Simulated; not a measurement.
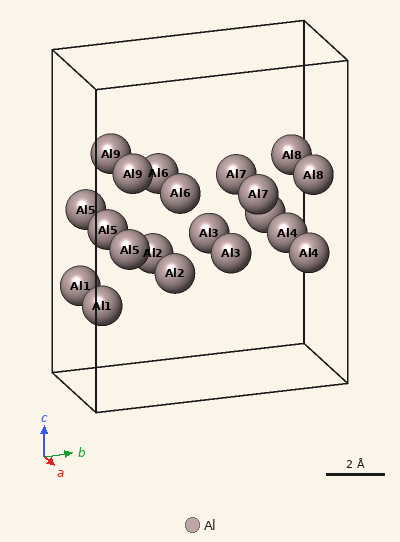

**Figure 1.** The structure (spheres-only view of the 2 × 1 repeat of the cell, with the vacuum cut short, seen slightly off an axis; atoms are numbered from 1 in the order of the input).

**Run report: Al, single-point calculation**

The run: single-point calculation of Al (slab, 9 atoms in the cell). Method and program: DFT LDA, scalar-relativistic, plane waves, PAW, no spin polarisation.

The structure derives from a Materials Project entry. Figures and captions count atoms from 1; the log counts them from 0 in places.

Output
```
Engine: dft, x86_64-unknown-linux-gnu
Pseudopotentials: kind: paw
Pseudopotential: Al, paw, valence charge 3, recommended cutoff 420 eV (normal), Al.paw
Functional definition: SPW92
  exchange = slater_x
  correlation = pw_c
Crystal: 9 atoms, lattice volume = 544.099 Å³
Basis set: ecut = 420 eV, 10649 PW (Γ)
Bands: 23, of which v1, the nominal top of the filled ones, is band 14 counted from 1 (13 counted from 0)
Symmetry: 1 space group operations
Space group: P1 (ITA 1), of the structure as read, at distance tolerance 8.2e-5 Å
k-points: 16 of 30 (time reversal used)
Non-local potential: Al, projectors of the file, l = 0: 2, l = 1: 2, l = 2: 1
PAW form: soft (Blöchl's): semilocal exchange-correlation on the pseudo side does not see the compensation charge
PAW frozen core: Al, regenerated for the run's functional, and the local potential with it (the file was generated under x = pbe(κ = 0.804, μ = 0.2195149727645171), c = pbe(β = 0.06672455060314922))
PAW one-centre angular grid: Al, 110 points (default); XC on 64 Gauss nodes
Initial density: superposition of atomic densities (neutral atoms: chi_scale 0, normalization atom), corrected by the library's trained network
Initial wavefunctions: pseudopotential atomic-orbital guess
Functional: x = slater, c = lda
SCF iter   1: F=—  HF=-4612.347370 eV  |F-HF|=—  |Δ(HF+E_count)|=         —  Δρ=2.09e-3  dr2=3.50e-2  ethr=1.77e-3  p=-0.002 e·Å  D=-6.55e-4 V/Å  ΔV_dip=0.01 eV  dr2_dipole=2.08e-4  V_vac-E_F(+/−)=4.21/4.20 eV  ⟨swp⟩=11.5  Hψ=2732  notcnv=0
efield: sawtooth ramp at fractional position 0.7945 (placed from the atoms, in the widest stretch of the axis that holds none; the zero of the levels goes with the place), width 0.0400; the density the first Hamiltonian is built on has a dipole p = -0.002 e·Å; the dipole correction subtracts the counter field D = -6.55e-4 V/Å, which shifts the + side's vacuum level by +0.01 eV against the − side's; the planar-averaged density in the ramp window peaks in size at 1.2e-5 e/Å³
preconditioner: auto → LDOS  [metal: Δε(μ)=0.041 eV  Ē_g=6.053 eV  σ=0.100 eV  W_gap=0.23  n_scr=42 (ndim 8)  ℏωp=8.3 eV  f_vac=0.571  D(μ)=4.65/eV (n_scr^D=22)  β→1.0]
SCF iter   2: F=—  HF=-4612.339384 eV  |F-HF|=—  |Δ(HF+E_count)|=   7.99e-3  Δρ=4.10e-4  dr2=1.32e-3  ethr=1.30e-4  p=0.003 e·Å  D=1.11e-3 V/Å  ΔV_dip=-0.02 eV  dr2_dipole=1.32e-4  V_vac-E_F(+/−)=4.30/4.32 eV  ⟨swp⟩=2.4  Hψ=741  notcnv=0  defer=19
SCF iter   3: F=—  HF=-4612.339871 eV  |F-HF|=—  |Δ(HF+E_count)|=   4.88e-4  Δρ=1.42e-4  dr2=4.73e-4  ethr=4.89e-6  p=-0.000 e·Å  D=-4.18e-5 V/Å  ΔV_dip=0.00 eV  dr2_dipole=8.89e-5  V_vac-E_F(+/−)=4.30/4.30 eV  ⟨swp⟩=2.7  Hψ=572  notcnv=0  defer=19
SCF iter   4: F=—  HF=-4612.339822 eV  |F-HF|=—  |Δ(HF+E_count)|=   4.91e-5  Δρ=4.00e-5  dr2=1.96e-5  ethr=1.75e-6  p=0.002 e·Å  D=5.93e-4 V/Å  ΔV_dip=-0.01 eV  dr2_dipole=2.97e-6  V_vac-E_F(+/−)=4.30/4.31 eV  ⟨swp⟩=2.8  Hψ=534  notcnv=0  defer=19
SCF iter   5: F=—  HF=-4612.339854 eV  |F-HF|=—  |Δ(HF+E_count)|=   3.22e-5  Δρ=8.63e-6  dr2=8.09e-7  ethr=7.25e-8  p=0.001 e·Å  D=4.61e-4 V/Å  ΔV_dip=-0.01 eV  dr2_dipole=6.56e-8  V_vac-E_F(+/−)=4.30/4.31 eV  ⟨swp⟩=2.6  Hψ=562  notcnv=0  defer=19
SCF iter   6: F=-4612.339855 eV  HF=-4612.339855 eV  |F-HF|=3.10e-8  |Δ(HF+E_count)|=   4.63e-7  Δρ=1.96e-6  dr2=4.56e-8  ethr=3.70e-10  p=0.001 e·Å  D=4.86e-4 V/Å  ΔV_dip=-0.01 eV  dr2_dipole=4.02e-10  V_vac-E_F(+/−)=4.30/4.31 eV  ⟨swp⟩=15.6  Hψ=2345  notcnv=0
SCF 1 converged in 6 iterations: F = -4612.339855 eV  dr2 = 4.56e-8
  greatest PAW one-centre occupation: 0.501 electrons in one spin orbital (limit 2), on the Al atom at site 0 (counted from 0), in its partial waves of l = 0
SCF converged after 6 iterations
Free energy (F): -4612.339855 eV
Harris-Foulkes:  -4612.339855 eV  (|F-HF|=3.10e-8)
Internal energy: -4612.316569 eV  (E = F + TS)
E sigma→0 (E₀):  -4612.328212 eV
Entropy (-TS):   -0.023285 eV (-2.587 meV/atom)
Fermi energy:    -0.937087 eV
Dipole field:    D = 0.000470 V/Å  (p = 0.001412 e·Å, saw-weighted, corrected)
Work function:   Φ+ = 4.2986 eV   Φ− = 4.3081 eV
Levels:          The Fermi level and band energies are counted from a zero that moves with the ramp; work functions are not
--- Per-component energies (eV) ---
  E_band       = -134.466512
  E_kinetic    = 192.170560
  E_local      = -4283.349173  (includes V_loc(G=0)·N_el)
  E_nonlocal   = 101.043188
  E_hartree    = 2071.835375
  E_xc         = -345.434641
  E_vxc        = -252.432744  (∫ρ·V_xc dr)
  E_paw        = -3988.835011  (= ΣΔE_a)
  E_vpaw       = -35.571281  (= ΣTr[D̂ρ^β])
  E_aug_tail   = -0.000034  (compensation charges beyond the density's cutoff)
  E_efield     = 0.000000  (sawtooth field / dipole correction)
  E_vefield    = -0.000431  (∫n·V_field dr)
  E_ewald      = 1639.751717
  E_core_change = 0.501449  (= ΣΔE_core)
  E_smearing   = -0.023285  (= −TS)
  E_closure    = 0.000000  (closes the sum)
  Σ components = -4612.339855   (vs F -4612.339855, Δ=0.00e0)
--- Forces (eV/Å), atoms counted from 1 ---
  atom   1  Al    -0.00646034     0.15754168     0.04486456
  atom   2  Al     0.00444515     0.03380751     0.06766377
  atom   3  Al     0.00096994    -0.06679805     0.03246296
  atom   4  Al     0.00319856    -0.10549277    -0.13024179
  atom   5  Al     0.00156184     0.01129908     0.00363159
  atom   6  Al     0.00152228    -0.01141111    -0.00758330
  atom   7  Al    -0.00392495    -0.00730176    -0.00556877
  atom   8  Al    -0.00273637    -0.00250592    -0.00388847
  atom   9  Al     0.00142063    -0.00914309    -0.00121847
  max |Σ_I F_I| component: 1.22e-4 eV/Å
--- Band table (eV; the first three rows and the last of 16) ---
  k-point 0: bands = ["-11.2414", "-9.6603", "-9.5576", "-8.8857", "-7.0195", "-6.9906", "-5.5404", "-4.9764", "-4.8546", "-3.3424", "-2.9587", "-2.6196", "-2.4573", "-2.0726", "-0.0450", "0.9217", "0.9871", "1.5451", "1.5984", "2.5956", "2.6854", "2.8672", "3.2036"]
  k-point 1: bands = ["-11.0873", "-10.4592", "-8.8280", "-8.3903", "-7.7140", "-6.8279", "-5.9331", "-5.3907", "-4.2341", "-3.7494", "-2.8236", "-2.5169", "-1.9174", "-0.7261", "-0.3132", "-0.2242", "0.3686", "0.9406", "1.8914", "2.3810", "2.6753", "3.0958", "3.3245"]
  k-point 2: bands = ["-11.0523", "-9.5851", "-9.2589", "-8.6995", "-6.9596", "-6.6790", "-5.3697", "-5.0199", "-4.4435", "-3.1978", "-2.7501", "-2.5606", "-2.2843", "-1.7742", "0.1145", "1.0204", "1.1784", "1.6135", "1.9169", "2.3358", "2.9441", "3.0518", "3.3717"]
  k-point 15: bands = ["-6.6778", "-6.4716", "-6.0638", "-5.3472", "-4.8551", "-4.4134", "-4.2891", "-3.6711", "-3.3490", "-3.1286", "-2.3631", "-2.1733", "-1.2564", "-1.1531", "-0.9534", "-0.6969", "-0.1365", "0.0594", "0.5828", "0.9482", "1.3838", "1.4669", "1.5864"]
```

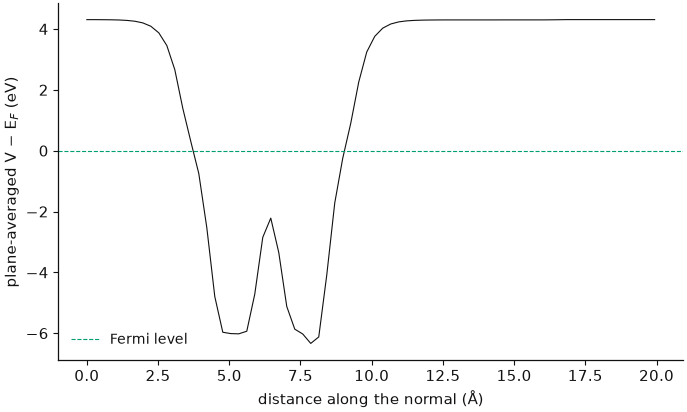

**Figure 2.** Plane average of the electrostatic potential energy of an electron across the cell, from the Fermi level. The vacuum level lies 4.30 eV above the Fermi level.

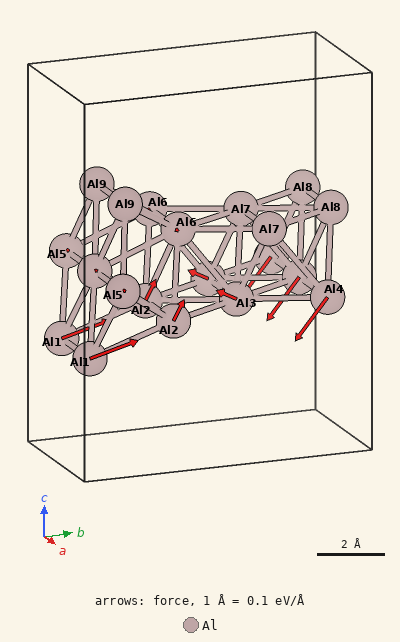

**Figure 3.** Forces on the atoms as red arrows (ball-and-stick view of the 2 × 1 repeat of the cell, with the vacuum cut short, seen slightly off an axis; atoms are numbered from 1 in the order of the input); the smallest are left out. The largest act on Al4 (0.17 eV/Å); Al1 (0.16 eV/Å); Al2, Al3 (0.08 eV/Å). The geometry is not a stationary point of this energy.

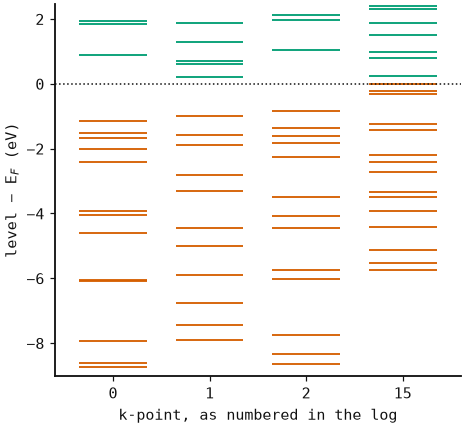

**Figure 4.** Kohn–Sham levels near the Fermi level (dotted) at the few k-points that the log prints; levels within 0.02 eV of each other stand side by side. The system is metallic on the full mesh.

This output came from the following input.

Input file
```yaml
crystal:
  lattice:
    - [2.8145688077, 0.0, 0.0]
    - [-1.4072844038, 9.5638121907, 0.0]
    - [0.0, 0.0, 20.2131796324]
  atoms:
    - { symbol: Al, position: [0.5324782732, 0.0649565463, 0.1978906868] }
    - { symbol: Al, position: [0.671010887, 0.342021774, 0.2464768408] }
    - { symbol: Al, position: [0.2987174098, 0.5974348195, 0.2561940715] }
    - { symbol: Al, position: [0.9264239325, 0.852847865, 0.2659113023] }
    - { symbol: Al, position: [0.0641063182, 0.1277752554, 0.3147099093] }
    - { symbol: Al, position: [0.2001412467, 0.4041316573, 0.3697860201] }
    - { symbol: Al, position: [0.8288276907, 0.659366965, 0.3773128599] }
    - { symbol: Al, position: [0.4528647851, 0.911110547, 0.3861247138] }
    - { symbol: Al, position: [0.5927282718, 0.1815329162, 0.4310642754] }
basis:
  ecutwfc: 420
kpoints:
  mp_grid: { grid: [10, 3, 1] }
hamiltonian:
  xc: lda
scf:
  occupations: { method: gaussian, width: 0.1 }
output:
  forces: true
  eigenvalues: true
efield:
  axis: 3
  dipole_correction: true
  ramp_width: 0.04
```

Launched with:
```bash
dft run input.yaml --threads 1 --pin off --max-ram 3072MiB --backend cpu --events-out ev --progress --plain --runs-dir out
```

Summary

```csv
quantity,value
outcome,converged
electrons treated,27
free energy,−4612.3399 eV
"work function, top face",4.30 eV
"work function, bottom face",4.31 eV
Fermi energy,−0.937 eV
gap on the k-point mesh,none (metallic)
work function (upper face),4.30 eV
largest force (length of the vector),0.168 eV/Å
hardware,"1 thread of AMD EPYC (Zen 5), 32 GiB of memory available, shared host"
wall time,5.3 s
peak memory,0.56 GiB
```
